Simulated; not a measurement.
**Mo₁₆CO: geometry relaxation (part 1 of 3)**

Mo₁₆CO (slab, 18 atoms in the cell), computed with DFT PBE+D3(BJ), scalar-relativistic, plane waves, PAW, no spin polarisation.

The structure derives from an entry of the Crystallography Open Database. The input holds or restrains some coordinates. Forces given for the steps count only the free coordinates. It belongs to a series of runs on one base structure; here: CO put at a top Mo site.

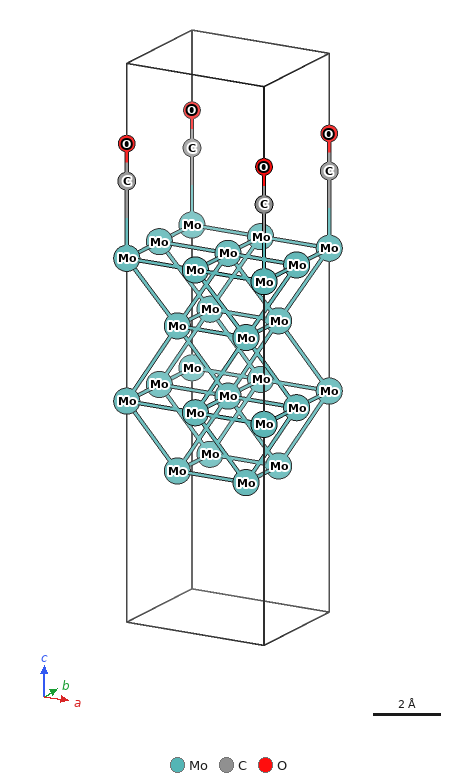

*The starting structure (ball-and-stick view of the cell of the calculation, with the vacuum cut short, seen slightly off an axis). An atom can appear more than once, as a periodic image.*

Input file:
```yaml
crystal:
  lattice:
    - [5.4216946136, 0.0, 0.0]
    - [-1.8072315379, 5.1116227024, 0.0]
    - [0.0, 0.0, 26.7901926723]
  atoms:
    - { symbol: Mo, position: [0.25, 0.25, 0.3172802863] }
    - { symbol: Mo, position: [0.25, 0.75, 0.3172802863] }
    - { symbol: Mo, position: [0.75, 0.25, 0.3172802863] }
    - { symbol: Mo, position: [0.75, 0.75, 0.3172802863] }
    - { symbol: Mo, position: [0.5, 0.5, 0.3998999816] }
    - { symbol: Mo, position: [0.5, 0.0, 0.3998999816] }
    - { symbol: Mo, position: [0.0, 0.5, 0.3998999816] }
    - { symbol: Mo, position: [0.0, 0.0, 0.3998999816] }
    - { symbol: Mo, position: [0.75, 0.75, 0.4829147283] }
    - { symbol: Mo, position: [0.75, 0.25, 0.4829147283] }
    - { symbol: Mo, position: [0.25, 0.75, 0.4829147283] }
    - { symbol: Mo, position: [0.25, 0.25, 0.4829147283] }
    - { symbol: Mo, position: [0.0, 0.0, 0.56290472] }
    - { symbol: Mo, position: [0.0, 0.5, 0.56290472] }
    - { symbol: Mo, position: [0.5, 0.0, 0.56290472] }
    - { symbol: Mo, position: [0.5, 0.5, 0.56290472] }
    - { symbol: C, position: [0.0, 0.0, 0.6509966583] }
    - { symbol: O, position: [0.0, 0.0, 0.6939228147] }
basis:
  ecutwfc: 420
kpoints:
  mp_grid: { grid: [6, 6, 1] }
hamiltonian:
  xc: pbe
  dispersion: d3bj
scf:
  occupations: { method: gaussian, width: 0.1 }
output:
  forces: true
  eigenvalues: true
  write_density: true
  write_potential: true
  elf: true
  volumetric_format: npy
relax:
  adjacent_minimum: "off"
  f_tol: 0.03
  max_steps: 70
  constraints: [{ sites: [0, 1, 2, 3, 4, 5, 6, 7] }]
efield:
  axis: 3
  dipole_correction: true
  ramp_width: 0.04
```

Run on 4 threads of Arm Neoverse V2, 24 GiB of memory available, shared host.

Command:
```bash
dft run input.yaml --threads 4 --pin off --max-ram 10240MiB --backend cpu --events-out ev --progress --plain --runs-dir out
```

What the program printed:
```
Engine: dft, aarch64-unknown-linux-gnu
Pseudopotentials: kind: paw
Pseudopotential: Mo, paw, valence charge 14, recommended cutoff 420 eV (normal), Mo.paw
Pseudopotential: C, paw, valence charge 4, recommended cutoff 420 eV (normal), C.paw
Pseudopotential: O, paw, valence charge 6, recommended cutoff 420 eV (normal), O.paw
Functional definition: PBE
  parameter kappa = 0.804
  parameter beta = 0.06672455060314922
  exchange = pbe_x(kappa = kappa, mu = beta*pi^2/3)
  correlation = pbe_c(beta = beta)
Crystal: 18 atoms, lattice volume = 742.454 Å³
Basis set: ecut = 420 eV, 14477 PW (Γ), exchange–correlation on 80×80×360 points (8 copies of the dense FFT grid, shifted against one another)
Bands: 141, of which v1, the nominal top of the filled ones, is band 117 counted from 1 (116 counted from 0)
Symmetry: 4 space group operations
Space group: Cmm2 (ITA 35), of the structure as read, at distance tolerance 9.1e-5 Å
k-points: 13 of 36
Non-local potential: Mo, projectors of the file, l = 0: 3, l = 1: 2, l = 2: 2, l = 3: 1
Non-local potential: C, projectors of the file, l = 0: 2, l = 1: 2, l = 2: 1
Non-local potential: O, projectors of the file, l = 0: 2, l = 1: 2, l = 2: 1
PAW form: soft (Blöchl's): semilocal exchange-correlation on the pseudo side does not see the compensation charge
PAW one-centre angular grid: Mo, 590 points (default); XC on 64 Gauss nodes
PAW one-centre angular grid: C, 110 points (default); XC on 64 Gauss nodes
PAW one-centre angular grid: O, 110 points (default); XC on 64 Gauss nodes
Initial density: superposition of atomic densities (neutral atoms: chi_scale 0, normalization atom), corrected by the library's trained network
Initial wavefunctions: pseudopotential atomic-orbital guess
Functional: x = pbe(κ = 0.804, μ = 0.2195149727645171), c = pbe(β = 0.06672455060314922)
SCF iter   1: F=—  HF=-80113.219378 eV  |F-HF|=—  |Δ(HF+E_count)|=         —  Δρ=5.29e-3  dr2=1.96e0  ethr=1.77e-3  p=-0.014 e·Å  D=-3.53e-3 V/Å  ΔV_dip=0.09 eV  dr2_dipole=8.55e-1  V_vac-E_F(+/−)=4.96/4.87 eV  ⟨swp⟩=9.3  Hψ=9288  notcnv=0
efield: sawtooth ramp at fractional position 0.9856 (placed from the atoms, in the widest stretch of the axis that holds none; the zero of the levels goes with the place), width 0.0400; the density the first Hamiltonian is built on has a dipole p = -0.014 e·Å; the dipole correction subtracts the counter field D = -3.53e-3 V/Å, which shifts the + side's vacuum level by +0.09 eV against the − side's; the planar-averaged density in the ramp window peaks in size at 2.7e-5 e/Å³
preconditioner: auto → LDOS  [metal: Δε(μ)=0.016 eV  Ē_g=4.292 eV  σ=0.100 eV  W_gap=0.09  n_scr=134 (ndim 8)  ℏωp=13.9 eV  f_vac=0.574  D(μ)=14.66/eV (n_scr^D=90)  β→1.0]
SCF iter   2: F=—  HF=-80113.170722 eV  |F-HF|=—  |Δ(HF+E_count)|=   4.87e-2  Δρ=2.53e-3  dr2=1.26e-1  ethr=8.37e-4  p=-0.006 e·Å  D=-1.41e-3 V/Å  ΔV_dip=0.04 eV  dr2_dipole=8.92e-3  V_vac-E_F(+/−)=4.70/4.67 eV  ⟨swp⟩=1.9  Hψ=2157  notcnv=0  defer=85
SCF iter   3: F=—  HF=-80113.164719 eV  |F-HF|=—  |Δ(HF+E_count)|=   6.00e-3  Δρ=1.33e-3  dr2=3.50e-2  ethr=5.38e-5  p=-0.019 e·Å  D=-4.61e-3 V/Å  ΔV_dip=0.12 eV  dr2_dipole=3.39e-3  V_vac-E_F(+/−)=4.80/4.68 eV  ⟨swp⟩=2.2  Hψ=2543  notcnv=0  defer=85
SCF iter   4: F=—  HF=-80113.161516 eV  |F-HF|=—  |Δ(HF+E_count)|=   3.20e-3  Δρ=3.34e-4  dr2=2.89e-3  ethr=1.50e-5  p=-0.021 e·Å  D=-5.17e-3 V/Å  ΔV_dip=0.14 eV  dr2_dipole=1.03e-4  V_vac-E_F(+/−)=4.80/4.66 eV  ⟨swp⟩=2.8  Hψ=2603  notcnv=0  defer=85
SCF iter   5: F=—  HF=-80113.161573 eV  |F-HF|=—  |Δ(HF+E_count)|=   5.69e-5  Δρ=1.13e-4  dr2=3.66e-4  ethr=1.23e-6  p=-0.023 e·Å  D=-5.59e-3 V/Å  ΔV_dip=0.15 eV  dr2_dipole=7.23e-6  V_vac-E_F(+/−)=4.81/4.66 eV  ⟨swp⟩=2.8  Hψ=2730  notcnv=0  defer=4
SCF iter   6: F=—  HF=-80113.161589 eV  |F-HF|=—  |Δ(HF+E_count)|=   1.63e-5  Δρ=4.47e-5  dr2=5.33e-5  ethr=1.56e-7  p=-0.025 e·Å  D=-5.99e-3 V/Å  ΔV_dip=0.16 eV  dr2_dipole=8.63e-7  V_vac-E_F(+/−)=4.82/4.66 eV  ⟨swp⟩=2.1  Hψ=2393  notcnv=0  defer=4
SCF iter   7: F=-80113.161595 eV  HF=-80113.161595 eV  |F-HF|=2.86e-7  |Δ(HF+E_count)|=   5.53e-6  Δρ=1.15e-5  dr2=2.08e-6  ethr=9.62e-9  p=-0.025 e·Å  D=-6.20e-3 V/Å  ΔV_dip=0.17 eV  dr2_dipole=8.47e-11  V_vac-E_F(+/−)=4.83/4.66 eV  ⟨swp⟩=23.1  Hψ=20621  notcnv=0
SCF 1 converged in 7 iterations: F = -80113.161595 eV  dr2 = 2.08e-6
  Residual-converged pass: ⟨swp⟩=1.0  Hψ=1885  notcnv=0  max |occ|·‖R‖ = 7.1e-9 eV (tolerance 1.0e-8 eV)  dr2=2.08e-6  dr2_onsite=2.99e-8  max |Δocc| = 1.7e-10
  greatest PAW one-centre occupation: 0.998 electrons in one spin orbital (limit 2), on the Mo atom at site 13 (counted from 0), in its partial waves of l = 0
relax step   1: F+E_penalty+E_count = -80113.16159525 eV  Δ(F+E_penalty+E_count) = +0.000e0 eV  max|allowed force component| = 2.885e0 eV/Å  Δτ_max = 0.0000 Å  (7 SCF iters, dr2 threshold 2.25e-5 eV, accepted)
Initial density: handed on by an earlier stage of this run
Initial wavefunctions: those handed on with the density
iter 1 solved again at ethr=1.44e-3 eV; its pass at ethr=3.10e-3 eV (dr2=3.38e0 eV) is discarded
SCF iter   1: F=—  HF=-80113.819851 eV  |F-HF|=—  |Δ(HF+E_count)|=         —  Δρ=1.02e-2  dr2=3.41e0  ethr=1.44e-3  p=-0.025 e·Å  D=-6.20e-3 V/Å  ΔV_dip=0.17 eV  dr2_dipole=1.39e0  V_vac-E_F(+/−)=4.88/4.72 eV  ⟨swp⟩=1.3  Hψ=6457  notcnv=0  defer=117
efield: sawtooth ramp at fractional position 0.9856 (handed on by an earlier solve), width 0.0400; the density the first Hamiltonian is built on has a dipole p = -0.025 e·Å; the dipole correction subtracts the counter field D = -6.20e-3 V/Å, which shifts the + side's vacuum level by +0.17 eV against the − side's; the planar-averaged density in the ramp window peaks in size at 2.1e-6 e/Å³
preconditioner: auto → LDOS  [metal: Δε(μ)=0.010 eV  Ē_g=4.261 eV  σ=0.100 eV  W_gap=0.06  n_scr=134 (ndim 8)  ℏωp=13.9 eV  f_vac=0.574  D(μ)=12.47/eV (n_scr^D=76)  β→1.0]
SCF iter   2: F=—  HF=-80113.651981 eV  |F-HF|=—  |Δ(HF+E_count)|=   1.68e-1  Δρ=3.98e-3  dr2=1.48e-1  ethr=1.44e-3  p=-0.097 e·Å  D=-2.37e-2 V/Å  ΔV_dip=0.63 eV  dr2_dipole=3.39e-3  V_vac-E_F(+/−)=5.27/4.64 eV  ⟨swp⟩=2.4  Hψ=2488  notcnv=0  defer=117
SCF iter   3: F=—  HF=-80113.646427 eV  |F-HF|=—  |Δ(HF+E_count)|=   5.55e-3  Δρ=2.36e-3  dr2=9.29e-2  ethr=6.32e-5  p=-0.106 e·Å  D=-2.58e-2 V/Å  ΔV_dip=0.69 eV  dr2_dipole=5.17e-3  V_vac-E_F(+/−)=5.33/4.64 eV  ⟨swp⟩=3.0  Hψ=3765  notcnv=0  defer=139
SCF iter   4: F=—  HF=-80113.632850 eV  |F-HF|=—  |Δ(HF+E_count)|=   1.36e-2  Δρ=6.61e-4  dr2=8.19e-3  ethr=3.97e-5  p=-0.110 e·Å  D=-2.69e-2 V/Å  ΔV_dip=0.72 eV  dr2_dipole=1.62e-3  V_vac-E_F(+/−)=5.36/4.64 eV  ⟨swp⟩=2.0  Hψ=2445  notcnv=0  defer=139
SCF iter   5: F=—  HF=-80113.632614 eV  |F-HF|=—  |Δ(HF+E_count)|=   2.36e-4  Δρ=1.92e-4  dr2=6.74e-4  ethr=3.50e-6  p=-0.113 e·Å  D=-2.76e-2 V/Å  ΔV_dip=0.74 eV  dr2_dipole=4.53e-5  V_vac-E_F(+/−)=5.38/4.64 eV  ⟨swp⟩=2.6  Hψ=2434  notcnv=0  defer=139
SCF iter   6: F=—  HF=-80113.632822 eV  |F-HF|=—  |Δ(HF+E_count)|=   2.08e-4  Δρ=8.39e-5  dr2=1.41e-4  ethr=2.88e-7  p=-0.115 e·Å  D=-2.81e-2 V/Å  ΔV_dip=0.75 eV  dr2_dipole=6.99e-7  V_vac-E_F(+/−)=5.39/4.64 eV  ⟨swp⟩=2.9  Hψ=2845  notcnv=0  defer=140
SCF iter   7: F=-80113.632841 eV  HF=-80113.632849 eV  |F-HF|=7.79e-6  |Δ(HF+E_count)|=   2.71e-5  Δρ=2.58e-5  dr2=1.39e-5  ethr=4.27e-8  p=-0.116 e·Å  D=-2.82e-2 V/Å  ΔV_dip=0.76 eV  dr2_dipole=1.46e-6  V_vac-E_F(+/−)=5.39/4.64 eV  ⟨swp⟩=23.4  Hψ=20264  notcnv=0
SCF 2 converged in 7 iterations: F = -80113.632841 eV  dr2 = 1.39e-5
  greatest PAW one-centre occupation: 0.998 electrons in one spin orbital (limit 2), on the Mo atom at site 15 (counted from 0), in its partial waves of l = 0
relax step   2: F+E_penalty+E_count = -80113.63284091 eV  Δ(F+E_penalty+E_count) = -4.712e-1 eV  max|allowed force component| = 7.361e-1 eV/Å  Δτ_max = 0.1968 Å  (7 SCF iters, dr2 threshold 1.00e-4 eV, accepted)
iter 1 solved again at ethr=2.38e-4 eV; its pass at ethr=3.10e-3 eV (dr2=5.57e-1 eV) is discarded
SCF iter   1: F=—  HF=-80113.742049 eV  |F-HF|=—  |Δ(HF+E_count)|=         —  Δρ=1.26e-2  dr2=5.60e-1  ethr=2.38e-4  p=-0.116 e·Å  D=-2.82e-2 V/Å  ΔV_dip=0.76 eV  dr2_dipole=1.22e-2  V_vac-E_F(+/−)=5.40/4.65 eV  ⟨swp⟩=2.0  Hψ=6723  notcnv=0  defer=133
efield: sawtooth ramp at fractional position 0.9856 (handed on by an earlier solve), width 0.0400; the density the first Hamiltonian is built on has a dipole p = -0.116 e·Å; the dipole correction subtracts the counter field D = -2.82e-2 V/Å, which shifts the + side's vacuum level by +0.76 eV against the − side's; the planar-averaged density in the ramp window peaks in size at 1.8e-6 e/Å³
preconditioner: auto → LDOS  [metal: Δε(μ)=0.009 eV  Ē_g=4.226 eV  σ=0.100 eV  W_gap=0.05  n_scr=134 (ndim 8)  ℏωp=13.9 eV  f_vac=0.578  D(μ)=13.17/eV (n_scr^D=76)  β→1.0]
SCF iter   2: F=—  HF=-80113.679070 eV  |F-HF|=—  |Δ(HF+E_count)|=   6.30e-2  Δρ=3.12e-3  dr2=9.19e-2  ethr=2.38e-4  p=-0.118 e·Å  D=-2.88e-2 V/Å  ΔV_dip=0.77 eV  dr2_dipole=4.66e-3  V_vac-E_F(+/−)=5.42/4.65 eV  ⟨swp⟩=2.5  Hψ=2758  notcnv=0  defer=133
SCF iter   3: F=—  HF=-80113.663557 eV  |F-HF|=—  |Δ(HF+E_count)|=   1.55e-2  Δρ=1.30e-3  dr2=1.60e-2  ethr=3.93e-5  p=-0.115 e·Å  D=-2.81e-2 V/Å  ΔV_dip=0.75 eV  dr2_dipole=1.02e-4  V_vac-E_F(+/−)=5.40/4.65 eV  ⟨swp⟩=2.9  Hψ=3811  notcnv=0  defer=133
SCF iter   4: F=—  HF=-80113.660944 eV  |F-HF|=—  |Δ(HF+E_count)|=   2.61e-3  Δρ=3.24e-4  dr2=1.18e-3  ethr=6.84e-6  p=-0.114 e·Å  D=-2.77e-2 V/Å  ΔV_dip=0.74 eV  dr2_dipole=7.70e-5  V_vac-E_F(+/−)=5.39/4.65 eV  ⟨swp⟩=2.3  Hψ=2881  notcnv=0  defer=144
SCF iter   5: F=—  HF=-80113.660872 eV  |F-HF|=—  |Δ(HF+E_count)|=   7.17e-5  Δρ=1.35e-4  dr2=3.37e-4  ethr=5.04e-7  p=-0.113 e·Å  D=-2.76e-2 V/Å  ΔV_dip=0.74 eV  dr2_dipole=2.07e-5  V_vac-E_F(+/−)=5.39/4.65 eV  ⟨swp⟩=2.8  Hψ=3327  notcnv=0  defer=144
SCF iter   6: F=-80113.660845 eV  HF=-80113.660863 eV  |F-HF|=1.82e-5  |Δ(HF+E_count)|=   8.99e-6  Δρ=4.42e-5  dr2=3.39e-5  ethr=1.45e-8  p=-0.112 e·Å  D=-2.74e-2 V/Å  ΔV_dip=0.73 eV  dr2_dipole=3.73e-6  V_vac-E_F(+/−)=5.39/4.65 eV  ⟨swp⟩=22.2  Hψ=20703  notcnv=0
SCF 3 converged in 6 iterations: F = -80113.660845 eV  dr2 = 3.39e-5
relax step   3: F+E_penalty+E_count = -80113.66084522 eV  Δ(F+E_penalty+E_count) = -2.800e-2 eV  max|allowed force component| = 5.250e-1 eV/Å  Δτ_max = 0.1929 Å  (6 SCF iters, dr2 threshold 3.39e-5 eV, accepted)
SCF iter   1: F=—  HF=-80113.708041 eV  |F-HF|=—  |Δ(HF+E_count)|=         —  Δρ=4.98e-3  dr2=1.08e-1  ethr=3.56e-4  p=-0.112 e·Å  D=-2.74e-2 V/Å  ΔV_dip=0.73 eV  dr2_dipole=5.94e-3  V_vac-E_F(+/−)=5.38/4.64 eV  ⟨swp⟩=4.0  Hψ=3389  notcnv=0  defer=171
efield: sawtooth ramp at fractional position 0.9856 (handed on by an earlier solve), width 0.0400; the density the first Hamiltonian is built on has a dipole p = -0.112 e·Å; the dipole correction subtracts the counter field D = -2.74e-2 V/Å, which shifts the + side's vacuum level by +0.73 eV against the − side's; the planar-averaged density in the ramp window peaks in size at 2.2e-6 e/Å³
preconditioner: auto → LDOS  [metal: Δε(μ)=0.042 eV  Ē_g=4.216 eV  σ=0.100 eV  W_gap=0.23  n_scr=134 (ndim 8)  ℏωp=13.9 eV  f_vac=0.578  D(μ)=13.93/eV (n_scr^D=80)  β→1.0]
SCF iter   2: F=—  HF=-80113.695676 eV  |F-HF|=—  |Δ(HF+E_count)|=   1.24e-2  Δρ=1.47e-3  dr2=2.04e-2  ethr=4.63e-5  p=-0.118 e·Å  D=-2.88e-2 V/Å  ΔV_dip=0.77 eV  dr2_dipole=7.26e-4  V_vac-E_F(+/−)=5.43/4.65 eV  ⟨swp⟩=2.6  Hψ=2943  notcnv=0  defer=169
SCF iter   3: F=—  HF=-80113.691785 eV  |F-HF|=—  |Δ(HF+E_count)|=   3.89e-3  Δρ=4.57e-4  dr2=1.56e-3  ethr=8.74e-6  p=-0.114 e·Å  D=-2.79e-2 V/Å  ΔV_dip=0.75 eV  dr2_dipole=1.11e-5  V_vac-E_F(+/−)=5.40/4.65 eV  ⟨swp⟩=3.0  Hψ=3230  notcnv=0  defer=169
SCF iter   4: F=—  HF=-80113.691902 eV  |F-HF|=—  |Δ(HF+E_count)|=   1.17e-4  Δρ=9.24e-5  dr2=1.22e-4  ethr=6.66e-7  p=-0.114 e·Å  D=-2.79e-2 V/Å  ΔV_dip=0.75 eV  dr2_dipole=2.12e-5  V_vac-E_F(+/−)=5.40/4.65 eV  ⟨swp⟩=2.8  Hψ=3335  notcnv=0  defer=169
SCF iter   5: F=—  HF=-80113.691925 eV  |F-HF|=—  |Δ(HF+E_count)|=   2.30e-5  Δρ=5.32e-5  dr2=5.79e-5  ethr=5.23e-8  p=-0.115 e·Å  D=-2.80e-2 V/Å  ΔV_dip=0.75 eV  dr2_dipole=5.61e-6  V_vac-E_F(+/−)=5.40/4.65 eV  ⟨swp⟩=2.5  Hψ=3026  notcnv=0  defer=169
SCF iter   6: F=-80113.691923 eV  HF=-80113.691923 eV  |F-HF|=4.24e-7  |Δ(HF+E_count)|=   2.23e-6  Δρ=1.37e-5  dr2=3.82e-6  ethr=7.67e-9  p=-0.115 e·Å  D=-2.81e-2 V/Å  ΔV_dip=0.75 eV  dr2_dipole=3.59e-7  V_vac-E_F(+/−)=5.40/4.65 eV  ⟨swp⟩=20.3  Hψ=19848  notcnv=0
SCF 4 converged in 6 iterations: F = -80113.691923 eV  dr2 = 3.82e-6
relax step   4: F+E_penalty+E_count = -80113.69192313 eV  Δ(F+E_penalty+E_count) = -3.108e-2 eV  max|allowed force component| = 9.796e-2 eV/Å  Δτ_max = 0.0754 Å  (6 SCF iters, dr2 threshold 1.79e-5 eV, accepted)
```

Cost: the PBE+D3(BJ) relaxation behind this (18 atoms in its input) needed 3.9 min of wall time on 4 threads of Arm Neoverse V2. The machine was shared, and the program was a development build.
